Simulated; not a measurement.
# Moving the knobs of a GW run on ZnSnN2 (Pna2_1)

A base run on ZnSnN2 (Pna2_1), then changed inputs.

Calculated with an electronic-structure code; G0W0 on PBE, plane waves, PAW; PAW set soft_1.

## 1. The starting structure

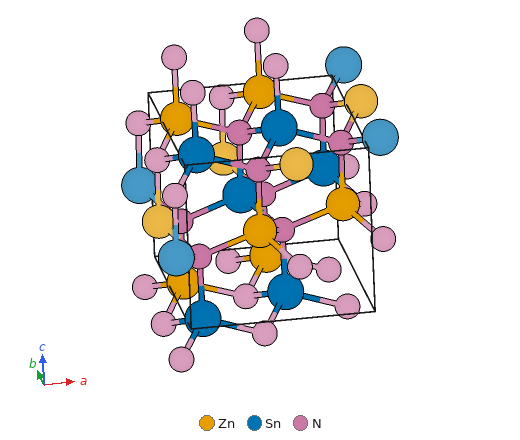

The starting structure, seen slightly off an axis (zinc orange, tin blue, nitrogen pink). Some periodic images of atoms are drawn too.

Coordinates:

```xyz
16
Lattice="5.8543 0.0000 0.0000 0.0000 6.7375 0.0000 0.0000 0.0000 5.4806" Properties=species:S:1:pos:R:3 pbc="T T T"
Zn    3.4134    5.8949    5.4741
Zn    2.4409    0.8426    2.7338
Zn    5.3680    2.5262    2.7338
Zn    0.4863    4.2113    5.4741
Sn    3.4447    2.5270    5.4766
Sn    2.4096    4.2105    2.7363
Sn    5.3368    5.8957    2.7363
Sn    0.5175    0.8418    5.4766
N     3.4095    2.5223    2.0736
N     2.4448    4.2152    4.8139
N     5.3719    5.8910    4.8139
N     0.4824    0.8464    2.0736
N     3.3938    5.9006    2.0473
N     2.4605    0.8369    4.7876
N     5.3876    2.5318    4.7876
N     0.4667    4.2056    2.0473
```

The cell and positions are those that the Materials Project relaxed with its own functionals (PBE, PBE+U or r2SCAN), kept fixed.

## 2. The base run: 2×2×2 mesh, 490 empty bands, screening to 100 eV, PAW set soft_1 files

Now the one-shot GW correction: screening in the RPA, then the self-energy of the levels asked for. This step takes PAW set soft_1 files.

input.yaml

```yaml
crystal:
  lattice:
    - [5.8542731, 0.0, 0.0]
    - [0.0, 6.7374542, 0.0]
    - [0.0, 0.0, 5.48058331]
  atoms:
    - { symbol: Zn, position: [0.58306262, 0.87494525, 0.99881237] }
    - { symbol: Zn, position: [0.41693738, 0.12505475, 0.49881237] }
    - { symbol: Zn, position: [0.91693738, 0.37494525, 0.49881237] }
    - { symbol: Zn, position: [0.08306262, 0.62505475, 0.99881237] }
    - { symbol: Sn, position: [0.58840042, 0.37506264, 0.9992746] }
    - { symbol: Sn, position: [0.41159958, 0.62493736, 0.4992746] }
    - { symbol: Sn, position: [0.91159958, 0.87506264, 0.4992746] }
    - { symbol: Sn, position: [0.08840042, 0.12493736, 0.9992746] }
    - { symbol: "N", position: [0.58239595, 0.37436694, 0.37835473] }
    - { symbol: "N", position: [0.41760405, 0.62563306, 0.87835473] }
    - { symbol: "N", position: [0.91760405, 0.87436694, 0.87835473] }
    - { symbol: "N", position: [0.08239595, 0.12563306, 0.37835473] }
    - { symbol: "N", position: [0.57971582, 0.87578583, 0.37355931] }
    - { symbol: "N", position: [0.42028418, 0.12421417, 0.87355931] }
    - { symbol: "N", position: [0.92028418, 0.37578583, 0.87355931] }
    - { symbol: "N", position: [0.07971582, 0.62421417, 0.37355931] }
kpoints:
  mp_grid: { grid: [2, 2, 2] }
hamiltonian:
  xc: pbe
  pseudopotentials: { kind: paw, paw: { folder: soft_1 } }
scf:
  occupations: { method: fixed }
gw:
  n_empty_bands: 490
  ecut_chi: 100
  qp_bands: [v4, c4]
  qp_kpoints: band_edges
  screening: { model: contour_deformation }
```

Run with:

```sh
$ dft run input.yaml --threads 2 --pin off --max-ram 92160MiB --backend cuda --events-out ev --progress --plain --runs-dir out --devices 1 --max-vram 13GiB
```

Numbers of over 12 decimals in the logs are rounded to 6 here.

The program printed:

```text
GPUs: using 1 of 1 available (devices: 1).
Engine: dft, x86_64-unknown-linux-gnu
Pseudopotentials: kind: paw
Pseudopotential: Zn, paw, valence charge 12, recommended cutoff 420 eV (normal), soft_1/Zn.paw
Pseudopotential: Sn, paw, valence charge 14, recommended cutoff 420 eV (normal), soft_1/Sn.paw
Pseudopotential: N, paw, valence charge 5, recommended cutoff 420 eV (normal), soft_1/N.paw
Functional definition: PBE
  parameter kappa = 0.804
  parameter beta = 0.066725
  exchange = pbe_x(kappa = kappa, mu = beta*pi^2/3)
  correlation = pbe_c(beta = beta)
device memory: the entry about to start is reckoned to put 3.0 GiB on a device that reports 53.3 GiB free (of which the cap on the GPU budget leaves the run 13.0 GiB)
GPU FFT provider: cuFFT
GPU libraries: cuBLAS 13.8.2, cuFFT 12.4.0, cuSOLVER 12.3.4
Crystal: 16 atoms, lattice volume = 216.170 Å³
Basis set: ecut = 420 eV, 4231 PW (Γ)
Bands: 88, of which v1, the nominal top of the filled ones, is band 72 counted from 1 (71 counted from 0)
Symmetry: 4 space group operations
Space group: Pna21 (ITA 33), of the structure as read, at distance tolerance 6.0e-5 Å
k-points: 8
Non-local potential: Zn, projectors of the file, l = 0: 2, l = 1: 2, l = 2: 3, l = 3: 1
Non-local potential: Sn, projectors of the file, l = 0: 2, l = 1: 2, l = 2: 2, l = 3: 1
Non-local potential: N, projectors of the file, l = 0: 2, l = 1: 2, l = 2: 1
PAW form: soft (Blöchl's): semilocal exchange-correlation on the pseudo side does not see the compensation charge
PAW one-centre angular grid: Zn, 590 points (default); XC on 64 Gauss nodes
PAW one-centre angular grid: Sn, 590 points (default); XC on 64 Gauss nodes
PAW one-centre angular grid: N, 110 points (default); XC on 64 Gauss nodes
Initial density: superposition of atomic densities (chi_scale 0.1, normalization cell, long waves kept (reshape's long-wave potential 0.01 eV rms))
Initial wavefunctions: pseudopotential atomic-orbital guess
GPU buffer pool allocated for 76800 grid points (all kernels)
GPU transforms: local potential and band sums: pruned to the plane-wave sphere, on 40×45×40
Functional: x = pbe(κ = 0.804, μ = 0.219515), c = pbe(β = 0.066725)
SCF iter   1: F=—  HF=-40449.230770 eV  |F-HF|=—  |Δ(HF+E_count)|=         —  Δρ=8.78e-2  dr2=1.99e1  ethr=3.10e-3  ⟨swp⟩=4.5  Hψ=2674  notcnv=0  defer=102
preconditioner: auto → Resta (q_TF=auto, 2.550 Å⁻¹)  ε∞=4.8  [insulator: Δε(μ)=1.084 eV  Ē_g=15.534 eV  n_scr=64 (ndim 8)  ℏωp=30.3 eV  f_vac=0.000  ε∞_Penn≈4.8]
SCF iter   2: F=—  HF=-40444.286905 eV  |F-HF|=—  |Δ(HF+E_count)|=    4.94e0  Δρ=3.27e-2  dr2=1.54e0  ethr=3.10e-3  ⟨swp⟩=3.0  Hψ=1357  notcnv=0  defer=108
[...]
NSCF: frozen V_eff on 8 k-points
G₀W₀ screening: q 1/8
[... further progress lines ...]
SCF converged after 11 iterations
Free energy (F): -40444.011378 eV
Harris-Foulkes:  -40444.011378 eV  (|F-HF|=1.50e-8)
Internal energy: -40444.011378 eV  (E = F + TS)
E sigma→0 (E₀):  -40444.011378 eV
Fermi energy:    9.822222 eV
--- Per-component energies (eV) ---
  E_band       = -0.301119
  E_kinetic    = 2284.990651
  E_local      = -12747.386280  (includes V_loc(G=0)·N_el)
  E_nonlocal   = 4152.567341
  E_hartree    = 5293.082478
  E_xc         = -1287.051217
  E_vxc        = -1121.395819  (∫ρ·V_xc dr)
  E_paw        = -26106.338726  (= ΣΔE_a)
  E_vpaw       = -3155.243435  (= ΣTr[D̂ρ^β])
  E_aug_tail   = 0.007052  (compensation charges beyond the density's cutoff)
  E_ewald      = -12033.882677
  E_smearing   = -0.000000  (= −TS)
  E_closure    = 0.000000  (closes the sum)
  Σ components = -40444.011378   (vs F -40444.011378, Δ=0.00e0)
--- Band table (eV; the first three rows and the last of 8) ---
  k-point 0: bands = [... 68 lower, 9.0420, 9.7442, 9.7837, 9.8222, 10.0184, 12.6149, 13.5027, 14.1126, ... 12 higher]
  k-point 1: bands = [... 68 lower, 9.3442, 9.3442, 9.3767, 9.3767, 12.3662, 12.3662, 13.2092, 13.2092, ... 12 higher]
  k-point 2: bands = [... 68 lower, 9.2434, 9.2434, 9.4091, 9.4091, 12.1356, 12.1356, 14.4273, 14.4273, ... 12 higher]
  k-point 7: bands = [... 68 lower, 8.4765, 8.4765, 8.6666, 8.6666, 13.4884, 13.4884, 13.5177, 13.5177, ... 12 higher]
--- G₀W₀: contour deformation, 8 samples at zero and on the imaginary axis and 1 off it, 8 q-points, 490 empty bands' worth ---
  eigenvalues of the whole cell's RPA ε∞ on this k-mesh (on a slab, of 1 + 4πα/V) = 547.6197, 739.6350, 1176.3965; static W/v taken at q = 0 is 0.001285
  bands read: the sum over 562 bands ends inside a degenerate multiplet in 1 slot, whose members it reads at an even weight; the widest, k=5: bands 561 to 564 (counted from 1) at 2/4 each
  gw.qp_kpoints: band_edges: 8 of 8 stored k-points solved, in 1 pass; an edge of the gap read off the rows below is read off those points alone
    ik  band        ε_KS         Σx   Σc(E_QP)       V_xc       Z   E_QP_lin       E_QP  E_QP is
     0    69      9.0420   -25.6174     4.2682   -20.9907  0.7092     8.6790     8.6835  root
     0    70      9.7442   -25.3072     3.7072   -21.4166  0.7140     9.5593     9.5608  root
     0    71      9.7837   -25.8560     3.8051   -21.8521  0.7141     9.5835     9.5850  root
     0    72      9.8222   -25.7375     3.7390   -21.8120  0.7145     9.6341     9.6357  root
     0    73     10.0184   -11.4887    -3.5309   -15.3160  0.7473    10.3169    10.3148  root
     0    74     12.6149   -10.6754    -4.4501   -15.5838  0.7490    13.0805    13.0733  root
     0    75     13.5027   -11.4241    -4.6264   -16.6426  0.7322    14.1080    14.0947  root
     0    76     14.1126    -9.5136    -4.4720   -14.2288  0.7535    14.3576    14.3558  root
[...]
7    73     13.4884   -11.2254    -4.4849   -16.2111  0.7346    13.9984    13.9891  root
     7    74     13.4884   -11.2254    -4.4849   -16.2111  0.7346    13.9984    13.9891  root
     7    75     13.5177   -11.0193    -4.4453   -15.9415  0.7348    14.0027    13.9946  root
     7    76     13.5177   -11.0193    -4.4453   -15.9415  0.7348    14.0027    13.9946  root
```

The job ended after 26 s (1 × NVIDIA H100 80GB HBM3 (shared by 6 runs) with 2 threads of AMD EPYC 7R13 (Zen 3), shared host; peak memory 1.9 GiB; 28 s of CPU time).

The column dr2 measures how far the density is from self-consistency, as an energy; F and HF (Harris–Foulkes) agree once it is small.

This step gave:

| Property | Result |
| --- | --- |
| bands summed | 562 |
| RPA ε∞ on this mesh (eigenvalues) | 547.6, 739.6, 1176 |
| plane waves in the screening matrix | 495 |
| q-points in the mesh | 8 |
| G0W0 gap on the mesh | 0.6791 eV |
| k of the valence top | 0, 0, 0 |
| k of the conduction bottom | 0, 0, 0 |
| starting gap on the mesh | 0.1962 eV |
| Z at the valence top | 0.7145 |
| Z at the conduction bottom | 0.7473 |
| least direct G0W0 gap on the computed points | 0.6791 eV |

The gap on the mesh goes from 0.20 eV to 0.68 eV, a correction of +0.48 eV. Between the two edge states, bare exchange in place of the xc potential would open the gap by 7.75 eV, and correlation takes back 7.27 eV.

## 3. Variant: potentials

Other atomic data (norm-conserving) test the pseudisation: the cutoff goes from 420 to 1240 eV and the valence electrons from 144 to 176, which opens shells that were frozen.

This step: G0W0 on PBE, plane waves, norm-conserving pseudopotentials.

Changes to input.yaml since step 2:

```diff
@@ -26,3 +26,3 @@
   xc: pbe
-  pseudopotentials: { kind: paw, paw: { folder: soft_1 } }
+  pseudopotentials: { kind: nc }
 scf:
```

The program printed:

```text
GPUs: using 1 of 1 available (devices: 1).
[...]
GPU FFT provider: cuFFT
GPU libraries: cuBLAS 13.8.2, cuFFT 12.4.0, cuSOLVER 12.3.4
Crystal: 16 atoms, lattice volume = 216.170 Å³
Basis set: ecut = 1240 eV, 21389 PW (Γ)
Bands: 106, of which v1, the nominal top of the filled ones, is band 88 counted from 1 (87 counted from 0)
[... 1 set-up line as in the run before ...]
[...]
k-points: 8
[...]
GPU buffer pool allocated for 368640 grid points (all kernels)
[...]
SCF iter   1: F=—  HF=-33943.846837 eV  |F-HF|=—  |Δ(HF+E_count)|=         —  Δρ=1.01e-1  dr2=2.37e1  ethr=3.10e-3  ⟨swp⟩=7.2  Hψ=3987  notcnv=0  defer=120
[...]
SCF iter  11: F=-33936.940013 eV  HF=-33936.940013 eV  |F-HF|=4.50e-8  |Δ(HF+E_count)|=   2.33e-7  Δρ=8.37e-6  dr2=5.55e-8  ethr=5.68e-11  ⟨swp⟩=27.0  Hψ=8801  notcnv=0
SCF 1 converged in 11 iterations: F = -33936.940013 eV  dr2 = 5.55e-8
[...]
0    85     10.2118   -25.5888     4.2811   -20.9664  0.7091     9.8661     9.8706  root
     0    86     10.9130   -25.3030     3.7242   -21.4074  0.7133    10.7404    10.7416  root
     0    87     10.9509   -25.8271     3.8172   -21.8250  0.7135    10.7645    10.7660  root
     0    88     10.9897   -25.7087     3.7505   -21.7851  0.7139    10.8155    10.8167  root
     0    89     11.1955   -11.4582    -3.5473   -15.3021  0.7466    11.4942    11.4922  root
     0    90     13.7882   -10.6634    -4.4597   -15.5821  0.7483    14.2548    14.2472  root
     0    91     14.6752   -11.4160    -4.6367   -16.6462  0.7308    15.2830    15.2688  root
     0    92     15.2837    -9.4774    -4.4778   -14.2052  0.7525    15.5356    15.5337  root
[...]
7    89     14.6605   -11.2159    -4.4917   -16.2114  0.7344    15.1743    15.1643  root
     7    90     14.6605   -11.2159    -4.4917   -16.2114  0.7344    15.1743    15.1643  root
     7    91     14.6903   -11.0065    -4.4528   -15.9400  0.7344    15.1798    15.1710  root
     7    92     14.6903   -11.0065    -4.4528   -15.9400  0.7344    15.1798    15.1710  root
[key lines of the parts left out:]
SCF converged after 11 iterations
Free energy (F): -33936.940013 eV
Fermi energy:    10.989743 eV
```

Wall time 28 s (1 × NVIDIA H100 80GB HBM3 (shared by 6 runs) with 2 threads); peak memory 4 GiB; 43 s of CPU time.

The G0W0 gap on the mesh is 0.675 eV.

Against the base:

| setting | base | variant |
| --- | --- | --- |
| files | PAW set soft_1 | norm-conserving |

```
                                    quantity  variant   base
                    starting gap on the mesh    0.206  0.196
                        G0W0 gap on the mesh    0.675  0.679
least direct G0W0 gap on the computed points    0.675  0.679
                        Z at the valence top    0.714  0.715
                  Z at the conduction bottom    0.747  0.747
```

## 4. Variant: potentials

This step: G0W0 on PBE, plane waves, PAW.

Changes to input.yaml since step 3:

```diff
@@ -26,3 +26,3 @@
   xc: pbe
-  pseudopotentials: { kind: nc }
+  pseudopotentials: { kind: paw, source: dft }
 scf:
```

The program printed:

```text
GPUs: using 1 of 1 available (devices: 1).
[...]
GPU FFT provider: cuFFT
GPU libraries: cuBLAS 13.8.2, cuFFT 12.4.0, cuSOLVER 12.3.4
Crystal: 16 atoms, lattice volume = 216.170 Å³
Basis set: ecut = 870 eV, 12571 PW (Γ)
Bands: 125, of which v1, the nominal top of the filled ones, is band 104 counted from 1 (103 counted from 0)
[... 1 set-up line as in the run before ...]
[...]
k-points: 8
[...]
GPU buffer pool allocated for 233280 grid points (all kernels)
[...]
SCF iter   1: F=—  HF=-71910.244884 eV  |F-HF|=—  |Δ(HF+E_count)|=         —  Δρ=9.95e-2  dr2=2.25e1  ethr=3.10e-3  ⟨swp⟩=4.8  Hψ=2912  notcnv=0  defer=146
[...]
SCF iter  11: F=-71904.383785 eV  HF=-71904.383785 eV  |F-HF|=6.15e-8  |Δ(HF+E_count)|=   3.03e-7  Δρ=7.10e-6  dr2=8.40e-8  ethr=4.81e-11  ⟨swp⟩=10.1  Hψ=4076  notcnv=0
SCF 1 converged in 11 iterations: F = -71904.383785 eV  dr2 = 8.40e-8
[...]
0   101     10.8765   -25.6158     4.2884   -20.9914  0.7086    10.5362    10.5405  root
     0   102     11.5776   -25.3192     3.7335   -21.4237  0.7129    11.4145    11.4155  root
     0   103     11.6163   -25.8456     3.8275   -21.8436  0.7131    11.4406    11.4418  root
     0   104     11.6551   -25.7299     3.7613   -21.8055  0.7135    11.4909    11.4919  root
     0   105     11.8641   -11.4444    -3.5480   -15.2900  0.7461    12.1638    12.1617  root
     0   106     14.4574   -10.6583    -4.4555   -15.5738  0.7476    14.9251    14.9173  root
     0   107     15.3444   -11.4097    -4.6351   -16.6386  0.7304    15.9527    15.9382  root
     0   108     15.9495    -9.4976    -4.4674   -14.2136  0.7520    16.2000    16.1981  root
[...]
7   105     15.3292   -11.2105    -4.4893   -16.2036  0.7337    15.8429    15.8329  root
     7   106     15.3292   -11.2105    -4.4893   -16.2036  0.7337    15.8429    15.8329  root
     7   107     15.3582   -11.0036    -4.4488   -15.9324  0.7340    15.8471    15.8382  root
     7   108     15.3582   -11.0036    -4.4488   -15.9324  0.7340    15.8471    15.8382  root
[key lines of the parts left out:]
SCF converged after 11 iterations
Free energy (F): -71904.383785 eV
Fermi energy:    11.655066 eV
```

It took 28 s on 1 × NVIDIA H100 80GB HBM3 (shared by 6 runs) with 2 threads; peak memory 2.9 GiB; 45 s of CPU time.

The G0W0 gap on the mesh is 0.670 eV.

Against the base:

```csv
setting,base,variant
files,PAW set soft_1,hard PAW
```

```
                                    quantity  variant   base
                    starting gap on the mesh    0.209  0.196
                        G0W0 gap on the mesh    0.670  0.679
least direct G0W0 gap on the computed points    0.670  0.679
                        Z at the valence top    0.714  0.715
                  Z at the conduction bottom    0.746  0.747
```

## 5. Variant: frequency model

A plasmon pole stands in for the full frequency dependence of the screening; this run shows what that costs in accuracy.

This step: G0W0 on PBE, plane waves, PAW; PAW set soft_1.

Changes to input.yaml since step 4:

```diff
@@ -26,3 +26,3 @@
   xc: pbe
-  pseudopotentials: { kind: paw, source: dft }
+  pseudopotentials: { kind: paw, paw: { folder: soft_1 } }
 scf:
@@ -34,2 +34,2 @@
   qp_kpoints: band_edges
-  screening: { model: contour_deformation }
+  screening: { model: godby_needs }
```

The program printed:

```text
GPUs: using 1 of 1 available (devices: 1).
[...]
GPU FFT provider: cuFFT
GPU libraries: cuBLAS 13.8.2, cuFFT 12.4.0, cuSOLVER 12.3.4
Crystal: 16 atoms, lattice volume = 216.170 Å³
Basis set: ecut = 420 eV, 4231 PW (Γ)
Bands: 88, of which v1, the nominal top of the filled ones, is band 72 counted from 1 (71 counted from 0)
[... 1 set-up line as in the run before ...]
[...]
k-points: 8
[...]
GPU buffer pool allocated for 76800 grid points (all kernels)
[...]
SCF iter   1: F=—  HF=-40449.230770 eV  |F-HF|=—  |Δ(HF+E_count)|=         —  Δρ=8.78e-2  dr2=1.99e1  ethr=3.10e-3  ⟨swp⟩=4.5  Hψ=2674  notcnv=0  defer=102
[...]
SCF iter  11: F=-40444.011378 eV  HF=-40444.011378 eV  |F-HF|=1.50e-8  |Δ(HF+E_count)|=   3.57e-7  Δρ=3.38e-6  dr2=1.88e-8  ethr=6.94e-11  ⟨swp⟩=12.2  Hψ=2995  notcnv=0
SCF 1 converged in 11 iterations: F = -40444.011378 eV  dr2 = 1.88e-8
[...]
0    69      9.0420   -25.6174     4.2662   -20.9907  0.7736     8.6807     8.6815  root
     0    70      9.7442   -25.3072     3.7384   -21.4166  0.7736     9.5919     9.5921  root
     0    71      9.7837   -25.8560     3.8369   -21.8521  0.7733     9.6166     9.6168  root
     0    72      9.8222   -25.7375     3.7729   -21.8120  0.7733     9.6695     9.6696  root
     0    73     10.0184   -11.4887    -3.4906   -15.3160  0.8020    10.3557    10.3552  root
     0    74     12.6149   -10.6754    -4.3879   -15.5838  0.8053    13.1368    13.1354  root
     0    75     13.5027   -11.4241    -4.5191   -16.6426  0.7938    14.2048    14.2021  root
     0    76     14.1126    -9.5136    -4.4510   -14.2288  0.8128    14.3772    14.3768  root
[...]
7    73     13.4884   -11.2254    -4.3977   -16.2111  0.7958    14.0782    14.0764  root
     7    74     13.4884   -11.2254    -4.3977   -16.2111  0.7958    14.0782    14.0764  root
     7    75     13.5177   -11.0193    -4.3671   -15.9415  0.7962    14.0745    14.0728  root
     7    76     13.5177   -11.0193    -4.3671   -15.9415  0.7962    14.0745    14.0728  root
[key lines of the parts left out:]
SCF converged after 11 iterations
Free energy (F): -40444.011378 eV
Fermi energy:    9.822222 eV
```

The job ended after 16 s (1 × NVIDIA H100 80GB HBM3 (shared by 6 runs) with 2 threads; peak memory 1.9 GiB).

The G0W0 gap on the mesh is 0.686 eV.

Against the base:

```
        setting                 base       variant
frequency model  contour deformation  plasmon pole
```

```
                                    quantity  variant   base
                    starting gap on the mesh    0.196  0.196
                        G0W0 gap on the mesh    0.686  0.679
least direct G0W0 gap on the computed points    0.686  0.679
                        Z at the valence top    0.773  0.715
                  Z at the conduction bottom    0.802  0.747
```

## 6. Results

```json
{
  "base": "0.68 eV, 26 s",
  "potentials": "0.67 eV, 28 s",
  "frequency model": "0.69 eV, 16 s"
}
```

What this shows: Potentials: the gap moves by −0.004 eV (the plane-wave cutoff goes from 420 to 1240 eV). Potentials: the gap moves by −0.01 eV (the plane-wave cutoff goes from 420 to 870 eV). Frequency model: the gap moves by +0.01 eV. All runs here use a coarse mesh and modest cutoffs; they test settings and are not final values. The 2×2×2 mesh is coarse for this cell (its supercell is 11 Å along the shortest edge). The RPA ε∞ on it, from the PBE start, is 547.62, 739.64 and 1176.40; such meshes misread the long-range screening, most where the gap is narrow. On this mesh the RPA ε∞ passes 90, more than nearly any semiconductor shows; a coarse mesh does this where one point with a narrow direct gap carries much weight. The screening is then too strong, and the G0W0 gap should not be taken as the material's. A d shell, filled or nearly so, lies near the gap. One-shot GW converges very slowly in bands there, not always from below, and on a semilocal start the gap tends to come out low; starts rich in exact exchange can overshoot instead. The many-body steps are scalar-relativistic: spin-orbit coupling is not in them.

[Paths, hosts, dates, memory and timing lines, banners, echoed tables and standing remarks are left out of the program output.]

[Logs are printed without paths, hosts, clocks, repeated set-up lines and the standing remarks that a program may print on its own settings, such as how far it seeks lower states.]

[Runs of the session that timed out or met a known fault of the program may be left out.]

[Cells called generated may have been cut or substituted from an entry of the Crystallography Open Database or the Materials Project.]

[Hosts, paths, dates, database ids (printed as entryN), source tags and the programs' standing remarks are cut or masked in the printed files.]
